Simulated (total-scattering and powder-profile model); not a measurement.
# GaAs: G(r) from the crystal structure

GaAs (space group F4̄3m, No. 216); a = 5.654 Å. G(r) = 4πr(ρ(r) − ρ₀) was simulated for X-rays from the atoms' positions and thermal motion, cut at Q = 27 Å⁻¹ as a measurement would be.

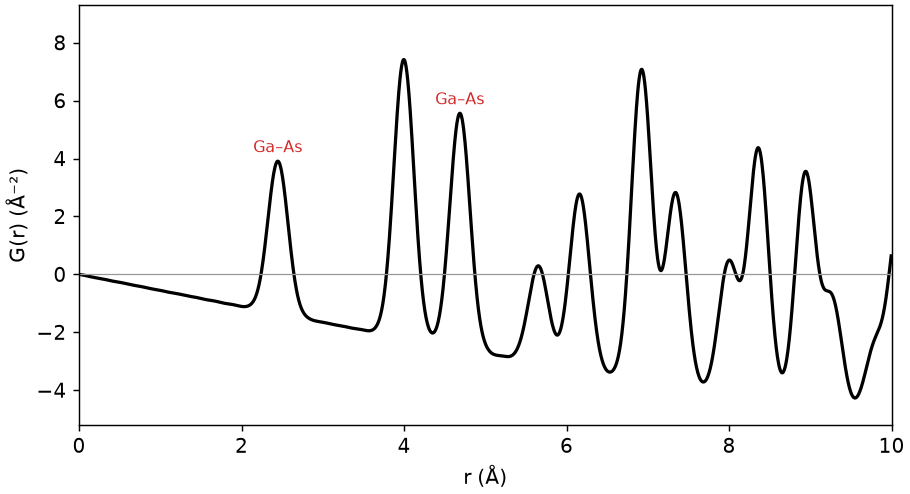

The first peak, at 2.45 Å, comes from Ga–As pairs: in the structure Ga has four As neighbours at 2.45 Å. Next come As–As pairs at 4.00 Å and Ga–Ga pairs at 4.00 Å. Below the first distance there are no pairs, so G(r) falls along −4πρ₀r, here with ρ₀ = 0.044 atoms/Å³.

| pair | distance (Å) | neighbours per first atom |
| --- | --- | --- |
| Ga–As | 2.45 | 4 |
| As–As | 4.00 | 12 |
| Ga–Ga | 4.00 | 12 |
| Ga–As | 4.69 | 12 |
| As–As | 5.65 | 6 |
| Ga–Ga | 5.65 | 6 |
